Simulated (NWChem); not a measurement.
**BHLYP/cc-pVTZ run of CH3N (methanimine)**

We compute energy and forces of CH3N (methanimine). Input form: an ASE script.

Program for the calculation: NWChem 7.3.0.

**Measured values to compare with.**

NIST CCCBDB quotes, for the gas: dipole moment 2 D.

The results are compared with them further down.

**1. The molecule**

CH3N has 5 atoms, charge 0, and is taken as a singlet. As SMILES, `C=N`. The shape is that of a PBE0-D4/def2-TZVP optimisation.

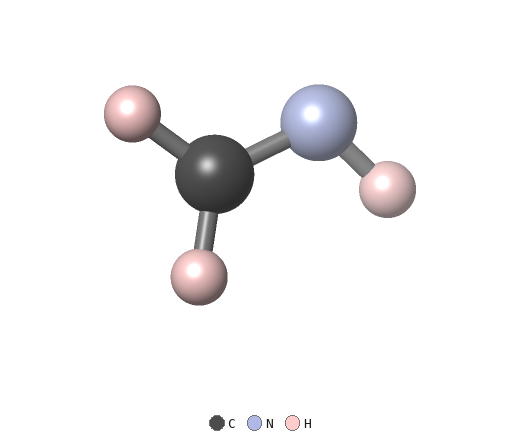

The structure, seen from a chosen angle (carbon dark grey, nitrogen light blue, hydrogen pink).

**2. Energy and forces at BHLYP/cc-pVTZ**

Input file run.py:

```python
from ase import Atoms
from ase.calculators.nwchem import NWChem

molecule = Atoms(['C', 'N', 'H', 'H', 'H'], positions=[
    [-0.037200, -0.386500, 0.038000],
    [0.623200, 0.654300, -0.225900],
    [-1.090200, -0.400600, 0.342700],
    [0.457500, -1.356900, -0.036200],
    [0.046700, 1.489800, -0.118600],
])

calc = NWChem(
    label='ch3n',
    theory='dft',
    memory='2200 mb',
    basis='cc-pVTZ',
    basispar='spherical bse',
    dft={'xc': 'bhlyp', 'mult': '1', 'grid': 'fine', 'convergence': 'energy 1e-08', 'iterations': '100', 'mulliken': None},
)
molecule.calc = calc

forces = molecule.get_forces()
print("Total energy (eV):", round(molecule.get_potential_energy(), 6))
print("forces (eV/A):")
for s, f in zip(molecule.symbols, forces):
    print(f"{s:2s} {f[0]:10.5f} {f[1]:10.5f} {f[2]:10.5f}")
print("dipole (e A):", molecule.get_dipole_moment().round(4))
```

Launch:

```bash
export ASE_NWCHEM_COMMAND="nwchem PREFIX.nwi > PREFIX.nwo"
python run.py
```

The program printed:

```text
Total energy (eV): -2574.31985
forces (eV/A):
C     0.19607    0.22682   -0.07245
N    -0.64828   -0.21083    0.20173
H     0.37929    0.02874   -0.11148
H    -0.17653    0.32288    0.02813
H     0.24945   -0.36767   -0.04592
dipole (e A): [-0.3955 -0.0941  0.1207]
```

The calculator wrote ch3n.nwi:

```
title "ch3n"

permanent_dir ch3n

scratch_dir ch3n

start ch3n

geometry units angstrom nocenter noautosym noautoz
  C  -3.7199999999999997e-02 -3.8650000000000001e-01 3.7999999999999999e-02
  N  6.2319999999999998e-01 6.5429999999999999e-01 -2.2589999999999999e-01
  H  -1.0902000000000001e+00 -4.0060000000000001e-01 3.4270000000000000e-01
  H  4.5750000000000002e-01 -1.3569000000000000e+00 -3.6200000000000003e-02
  H  4.6699999999999998e-02 1.4898000000000000e+00 -1.1860000000000000e-01
end

memory 2200 mb

basis spherical bse noprint
   * library cc-pVTZ
end

dft
  xc bhlyp
  mult 1
  grid fine
  convergence energy 1e-08
  iterations 100
  mulliken
end

task dft gradient
```

ch3n.nwo, cut to the lines that bear on the results:

```text
[...]
      One electron energy =     -192.321418755331
[... 1 line left out ...]
    Exchange-Corr. energy =      -13.357477873962
[... 6 lines left out ...]
                       DFT Final Molecular Orbital Analysis
[... 777 lines left out ...]
          Convergence on density requested:  1.00D-05
[...]
  wavefunction    = closed shell
                         DFT ENERGY GRADIENTS
    atom               coordinates                        gradient
                 x          y          z           x          y          z
   1 C      -0.070298  -0.730379   0.071810   -0.003813  -0.004411   0.001409
   2 N       1.177677   1.236448  -0.426889    0.012607   0.004100  -0.003923
   3 H      -2.060179  -0.757024   0.647609   -0.007376  -0.000559   0.002168
   4 H       0.864550  -2.564169  -0.068408    0.003433  -0.006279  -0.000547
   5 H       0.088250   2.815314  -0.224122   -0.004851   0.007150   0.000893
[...]
```

Run time: 11 s. Hardware: 1 thread of AMD EPYC 9R45 (Zen 5), shared host; peak memory 0.13 GiB.

**3. What came out**

At BHLYP/cc-pVTZ:

```
                quantity         value
            total energy  -94.60451 Eh
           dipole moment        2.04 D
             HOMO energy      -9.25 eV
             LUMO energy       0.93 eV
           HOMO–LUMO gap      10.18 eV
largest force on an atom    0.711 eV/Å
```

In words: Mulliken charges run from -0.26 on N2 to +0.15 on H5; they depend strongly on the basis. The largest force is 0.71 eV/Å: the shape isn't a stationary point for this species at this level. The measured dipole moment is 2.00 D (NIST CCCBDB); the computed value is 0.04 D (1.8 %) too high.
